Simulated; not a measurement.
**Geometry relaxation of HBr**

The run: geometry relaxation of HBr. Method and program: RKS PBE0-D4/def2-TZVP.

Figures and captions count atoms from 1; the log counts them from 0 in places.

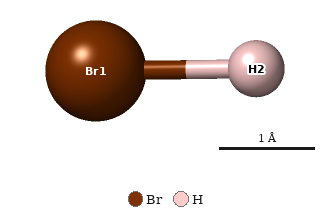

**Figure 1.** The structure as given in the input (ball-and-stick view, seen on its broad side; atoms are numbered from 1 in the order of the input). Bond lengths as drawn: Br–H 1.70 Å.

### The input
```yaml
crystal:
  periodic: [false, false, false]
  atoms:
    - {symbol: Br, position_ang: [2.341623, 0.499873, -1.648707]}
    - {symbol: H, position_ang: [1.112636, 0.620420, -0.478040]}
basis:
  gaussian: {orbitals: def2-TZVP}
hamiltonian: {xc: pbe0, dispersion: d4}
relax: {f_tol: 0.005, max_steps: 200}
```

Machine: 4 threads of Arm Neoverse V2, 23 GiB of memory available, shared host.

Launch command:
```bash
dft run in.yaml --threads 4 --pin off --events-out ev --progress --plain --max-ram 9574MiB
```

### What the program printed
```
Functional definition: PBE0
  name "PBE0"
  cite "Adamo & Barone, J. Chem. Phys. 110, 6158 (1999) doi:10.1063/1.478522"
  cite "Perdew, Burke & Ernzerhof, Phys. Rev. Lett. 77, 3865 (1996) doi:10.1103/PhysRevLett.77.3865"
  parent pbe
  parameter a = 0.25
  parameter kappa = 0.804
  parameter beta = 0.06672455060314922
  exchange = (1 - a)*pbe_x(kappa = kappa, mu = beta*pi^2/3) + a*exact_x
  correlation = pbe_c(beta = beta)
457 factors; their error is unknown
mean field evaluation 1: about -70053.2642 eV, gradient 7.8e0 eV
mean field evaluation 2: about -70053.2680 eV, gradient 7.6e0 eV
mean field evaluation 4: about -70053.4671 eV, gradient 6.6e-2 eV
mean field evaluation 8: about -70053.9081 eV, gradient 4.3e-2 eV
mean field -70053.90814866 eV, -2574.4336402187 hartree, gradient 2.9e-5 eV, S^2 0.000000; 0 other end points of the search recorded, 0 dependent functions left out
the calculation of the forces begins
reference -70053.90816587 eV, -2574.4336408514 hartree; 18, 18 occupied and 36, 36 virtual orbitals, 457 factors
relax step   1: F+E_penalty+E_count = -70053.91376867 eV  Δ(F+E_penalty+E_count) = +0.000e0 eV  max|allowed force component| = 2.723e0 eV/Å  Δτ_max = 0.0000 Å  (24 SCF iters, accepted)
these checks for a lower state are left out or cut short: starts, cluster_reference, orbital_swaps, neighbouring_geometries, increment
457 factors; their error is unknown
mean field evaluation 16: about -70053.9214 eV, gradient 3.9e-1 eV
mean field -70054.36284755 eV, -2574.4503500947 hartree, gradient 2.7e-5 eV, S^2 0.000000; 0 other end points of the search recorded, 0 dependent functions left out
the calculation of the forces begins
reference -70054.36286451 eV, -2574.4503507182 hartree; 18, 18 occupied and 36, 36 virtual orbitals, 457 factors
relax step   2: F+E_penalty+E_count = -70054.36832740 eV  Δ(F+E_penalty+E_count) = -4.546e-1 eV  max|allowed force component| = 2.912e0 eV/Å  Δτ_max = 0.1980 Å  (31 SCF iters, accepted)
these checks for a lower state are left out or cut short: starts, cluster_reference, orbital_swaps, neighbouring_geometries, increment
457 factors; their error is unknown
mean field -70054.57249184 eV, -2574.4580543803 hartree, gradient 1.0e-5 eV, S^2 0.000000; 0 other end points of the search recorded, 0 dependent functions left out
the calculation of the forces begins
reference -70054.57250912 eV, -2574.4580550154 hartree; 18, 18 occupied and 36, 36 virtual orbitals, 457 factors
relax step   3: F+E_penalty+E_count = -70054.57801273 eV  Δ(F+E_penalty+E_count) = -2.097e-1 eV  max|allowed force component| = 8.788e-2 eV/Å  Δτ_max = 0.0598 Å  (27 SCF iters, accepted)
these checks for a lower state are left out or cut short: starts, cluster_reference, orbital_swaps, neighbouring_geometries, increment
457 factors; their error is unknown
mean field evaluation 32: about -70054.1320 eV, gradient 4.4e-1 eV
mean field -70054.57277993 eV, -2574.4580649674 hartree, gradient 9.2e-6 eV, S^2 0.000000; 0 other end points of the search recorded, 0 dependent functions left out
the calculation of the forces begins
reference -70054.57279720 eV, -2574.4580656023 hartree; 18, 18 occupied and 36, 36 virtual orbitals, 457 factors
relax step   4: F+E_penalty+E_count = -70054.57829938 eV  Δ(F+E_penalty+E_count) = -2.867e-4 eV  max|allowed force component| = 7.545e-3 eV/Å  Δτ_max = 0.0022 Å  (30 SCF iters, accepted)
these checks for a lower state are left out or cut short: starts, cluster_reference, orbital_swaps, neighbouring_geometries, increment
457 factors; their error is unknown
mean field -70054.57278171 eV, -2574.4580650330 hartree, gradient 9.1e-6 eV, S^2 0.000000; 0 other end points of the search recorded, 0 dependent functions left out
the calculation of the forces begins
reference -70054.57279899 eV, -2574.4580656678 hartree; 18, 18 occupied and 36, 36 virtual orbitals, 457 factors
relax step   5: F+E_penalty+E_count = -70054.57830096 eV  Δ(F+E_penalty+E_count) = -1.584e-6 eV  max|allowed force component| = 3.739e-3 eV/Å  Δτ_max = 0.0003 Å  (29 SCF iters, accepted)
457 factors; their error is unknown
mean field evaluation 64: about -70054.5728 eV, gradient 2.4e-3 eV
```

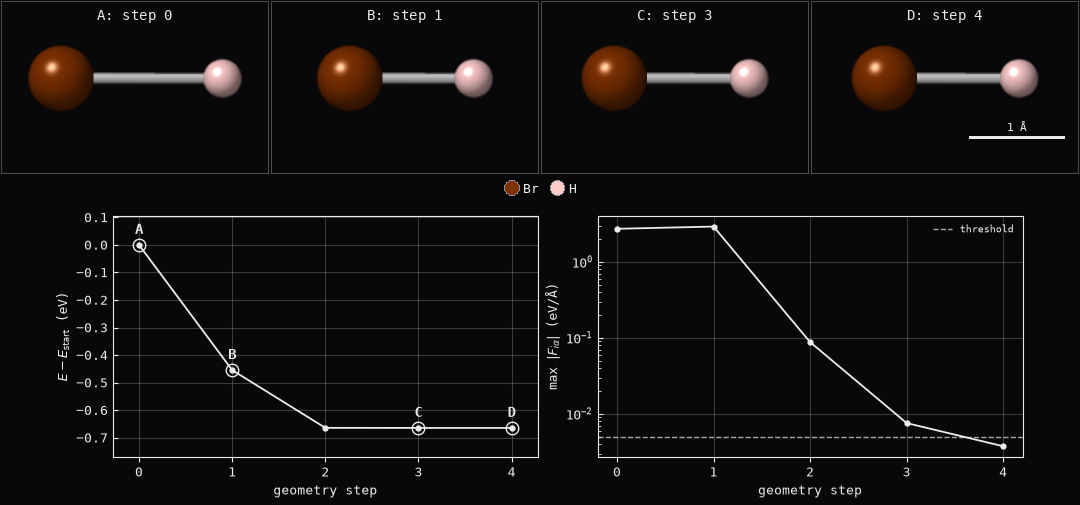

**Figure 2.** Frames of the relaxation (ball-and-stick view, seen on its broad side) above the curves, on which the letters mark them (the first geometry is step 0 here and step 1 in the log).

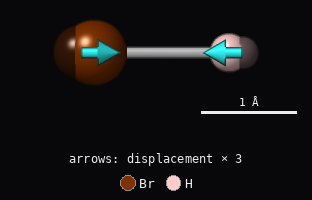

**Figure 3.** Start (faint) and end (solid) with the displacements as teal arrows, magnified 3 times (ball-and-stick view, seen on its broad side). The two geometries are laid on each other by the best rigid fit. The largest moves after the best rigid fit, 0.14 Å, are those of Br1 and H2. Largest moves by element: Br 0.14 Å, H 0.14 Å. Among the contacts that change: Br1–H2 1.702 → 1.420 Å. After 4 geometry steps the energy has fallen by 0.665 eV. Largest force component: 2.7 eV/Å at the start, 0.0037 eV/Å at the end. (Atoms are counted from 1 in the order of the input.)

```
mean field -70054.57278171 eV, -2574.4580650330 hartree, gradient 9.1e-6 eV, S^2 0.000000; 1 other end points of the search recorded, 0 dependent functions left out
the calculation of the forces begins
reference -70054.57279899 eV, -2574.4580656678 hartree; 18, 18 occupied and 36, 36 virtual orbitals, 457 factors
Total energy: -70054.57831824 eV, -2574.4582684967 hartree
Atom 0 at     2.240059     0.509835    -1.551963 Å, force     0.003739    -0.000367    -0.003561 eV/Å
Atom 1 at     1.214200     0.610458    -0.574784 Å, force    -0.003739     0.000367     0.003561 eV/Å
Dipole moment:    -0.143236     0.014049     0.136438 e Å
```

### Trajectory as extended XYZ (Å, eV, eV/Å), 5 frames, from step=1 to step=5
```
2
Properties=species:S:1:pos:R:3:forces:R:3 step=1 energy=-70053.91377
Br    2.3416    0.4999   -1.6487   -2.7232   0.2671   2.5940
H     1.1126    0.6204   -0.4780    2.7232  -0.2671  -2.5940
2
Properties=species:S:1:pos:R:3:forces:R:3 step=2 energy=-70054.36833
Br    2.1986    0.5139   -1.5125    2.9124  -0.2857  -2.7742
H     1.2556    0.6064   -0.6142   -2.9124   0.2857   2.7742
2
Properties=species:S:1:pos:R:3:forces:R:3 step=3 energy=-70054.57801
Br    2.2418    0.5097   -1.5537   -0.0879   0.0086   0.0837
H     1.2124    0.6106   -0.5731    0.0879  -0.0086  -0.0837
2
Properties=species:S:1:pos:R:3:forces:R:3 step=4 energy=-70054.57830
Br    2.2403    0.5098   -1.5522   -0.0075   0.0007   0.0072
H     1.2140    0.6105   -0.5746    0.0075  -0.0007  -0.0072
2
Properties=species:S:1:pos:R:3:forces:R:3 step=5 energy=-70054.57830
Br    2.2401    0.5098   -1.5520    0.0037  -0.0004  -0.0036
H     1.2142    0.6105   -0.5748   -0.0037   0.0004   0.0036
```

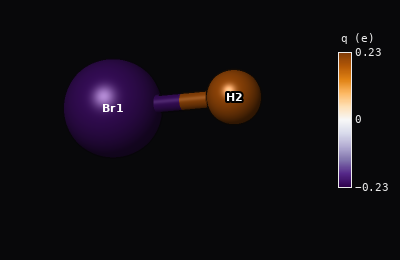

**Figure 4.** Mulliken charges, as the colour of each atom (ball-and-stick view, seen at a tilt; atoms are numbered from 1 in the order of the input). By element: Br −0.21 and H +0.21 e.

### Results in brief

- outcome: converged
- total energy: −70054.5783 eV
- mean-field energy: −70054.5728 eV
- dispersion energy: −0.0055 eV
- SCF solution under orbital rotations: stable
- largest force (length of the vector) at the end: 0.005 eV/Å
- dipole moment: 0.95 D
- wall time: 1.1 s (CPU time 3.4 s)
- peak memory: 0.47 GiB
